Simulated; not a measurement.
Single-point calculation of C3H8OSi (charge −1)

C3H8OSi, charge −1, multiplicity 2, computed with UKS wB97M-V/cc-pVTZ.

Some settings of this run were made unusual or wrong on purpose. The geometry comes from this level: PBE0-D4/def2-TZVP.

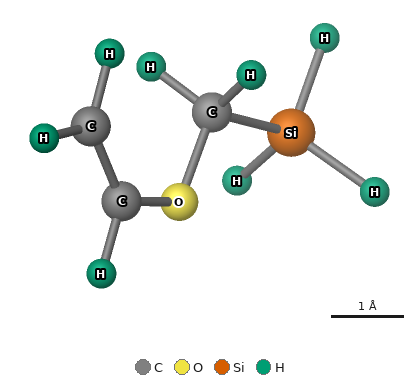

Fig. 1: The structure as given in the input (ball-and-stick view, seen at a tilt). Bond lengths as drawn: C–C 1.33 Å, C–H 1.08 to 1.10 Å, C–O 1.35 to 1.42 Å, C–Si 1.89 Å and H–Si 1.48 to 1.49 Å.

**The input**
```yaml
crystal:
  periodic: [false, false, false]
  atoms:
    - {symbol: C, position_ang: [-1.840162, 1.478095, 0.044917]}
    - {symbol: C, position_ang: [-1.740342, 0.188344, 0.348405]}
    - {symbol: O, position_ang: [-0.643983, -0.593086, 0.296039]}
    - {symbol: C, position_ang: [0.557737, 0.021603, -0.133209]}
    - {symbol: Si, position_ang: [1.931990, -1.273006, -0.114738]}
    - {symbol: H, position_ang: [-2.802510, 1.960415, 0.142619]}
    - {symbol: H, position_ang: [-1.007803, 2.077529, -0.296710]}
    - {symbol: H, position_ang: [-2.592831, -0.389611, 0.689148]}
    - {symbol: H, position_ang: [0.435724, 0.435317, -1.143605]}
    - {symbol: H, position_ang: [0.814676, 0.860870, 0.527547]}
    - {symbol: H, position_ang: [3.184483, -0.611118, -0.567895]}
    - {symbol: H, position_ang: [1.601237, -2.388220, -1.037192]}
    - {symbol: H, position_ang: [2.122284, -1.801833, 1.259373]}
basis:
  gaussian: {orbitals: cc-pVTZ, final_grid: {core_spheres: 1, valence_spheres: 1, degree: 5}}
total_charge: -1
magnetization: {spin_polarized: true, initial_magnetization: 1}
hamiltonian: {xc: {name: wB97M-V}}
output: {forces: true}
```

Command:
```bash
dft run in.yaml --threads 4 --pin off --events-out ev --progress --plain --max-ram 10444MiB
```

**The program's output**
```
Functional definition: wB97M-V
  name "wB97M-V"
  cite "Mardirossian & Head-Gordon, J. Chem. Phys. 144, 214110 (2016) doi:10.1063/1.4952647"
  cite "Becke, J. Chem. Phys. 107, 8554 (1997) doi:10.1063/1.475007"
  cite "Vydrov & Van Voorhis, J. Chem. Phys. 133, 244103 (2010) doi:10.1063/1.3521275"
  # Of w^i u^j: cxij and so on, Table III.
  parameter omega = 0.3/bohr
  parameter cx = 0.15
  parameter cx01 = 1.007
  parameter cx10 = 0.259
  parameter css00 = 0.443
  parameter css04 = -1.437
  parameter css10 = -4.535
  parameter css20 = -3.390
  parameter css43 = 4.278
  parameter cos00 = 1.000
  parameter cos10 = 1.358
  parameter cos20 = 2.924
  parameter cos21 = -8.812
  parameter cos60 = -1.390
  parameter cos61 = 9.142
  parameter b = 6.0
  parameter c = 0.01
  gx(w, u) = 1 - cx + cx01*u + cx10*w
  gss(w, u) = css00 + css04*u^4 + css10*w + css20*w^2 + css43*w^4*u^3
  gos(w, u) = cos00 + cos10*w + (cos20 + cos21*u)*w^2 + (cos60 + cos61*u)*w^6
  exchange = spin_sum(e_x_unif_sr(omega)*gx(b97_w, b97_u_x)) + cx*exact_x_sr(omega) + exact_x_lr(omega)
  correlation = spin_sum(e_c_pw_mod_same_spin*gss(b97_w, b97_u_same))
      + integral(e_c_pw_mod_opposite_spin*gos(b97_w_opposite, b97_u_opposite)) + vv10(b, c)
1423 factors; their error is unknown
364 factors; integrals over basis functions are off by at most 1.2e-5 eV
mean field evaluation 1: about -13156.9682 eV, gradient 2.8e1 eV
mean field evaluation 2: about -13154.2903 eV, gradient 3.5e1 eV
mean field evaluation 4: about -13160.8604 eV, gradient 3.5e0 eV
mean field evaluation 8: about -13125.6704 eV, gradient 6.2e1 eV
mean field evaluation 16: about -13131.0211 eV, gradient 2.0e-1 eV
mean field -13132.17229540 eV, -482.5984305497 hartree, gradient 1.9e-5 eV, S^2 0.751659; 4 other end points of the search recorded, 0 dependent functions left out
the calculation of the forces begins
reference -13132.17255644 eV, -482.5984401428 hartree; 25, 24 occupied and 241, 242 virtual orbitals, 1423 factors
Total energy: -13132.17255644 eV, -482.5984401428 hartree
Atom 0 at    -1.840162     1.478095     0.044917 Å, force     2.630177   -14.107544     2.967793 eV/Å
Atom 1 at    -1.740342     0.188344     0.348405 Å, force     3.585913     8.039661    -2.858217 eV/Å
Atom 2 at    -0.643983    -0.593086     0.296039 Å, force    -6.723519     9.291513    -0.817020 eV/Å
Atom 3 at     0.557737     0.021603    -0.133209 Å, force     1.008681    -1.974839     0.276521 eV/Å
Atom 4 at     1.931990    -1.273006    -0.114738 Å, force    -1.702459     2.476794    -0.243992 eV/Å
Atom 5 at    -2.802510     1.960415     0.142619 Å, force     1.961928    -1.048591    -0.176750 eV/Å
Atom 6 at    -1.007803     2.077529    -0.296710 Å, force    -2.654096    -2.546588     1.244505 eV/Å
Atom 7 at    -2.592831    -0.389611     0.689148 Å, force     4.160683     2.443710    -1.565648 eV/Å
Atom 8 at     0.435724     0.435317    -1.143605 Å, force     0.113711    -0.933153     3.442142 eV/Å
Atom 9 at     0.814676     0.860870     0.527547 Å, force    -1.194767    -2.406778    -2.340577 eV/Å
Atom 10 at     3.184483    -0.611118    -0.567895 Å, force    -1.032069    -0.356776     0.324762 eV/Å
Atom 11 at     1.601237    -2.388220    -1.037192 Å, force     0.093147     0.749974     0.616942 eV/Å
Atom 12 at     2.122284    -1.801833     1.259373 Å, force    -0.247330     0.372618    -0.870460 eV/Å
Dipole moment:    -1.112736     0.280284     0.182350 e Å
```

**What the run reported**

```tsv
quantity	value
outcome	converged
total energy	−13132.1726 eV
⟨S²⟩	0.752
SCF solution under orbital rotations	stable
largest force (length of the vector)	14.654 eV/Å
hardware	4 threads of Arm Neoverse V2, 23 GiB of memory available, shared host
wall time	46 s (CPU time 2.7 min)
peak memory	1.3 GiB
```

**What went wrong**

This input holds a deliberate fault: grid. The program still converged; that alone doesn't make its numbers results for the intended system.
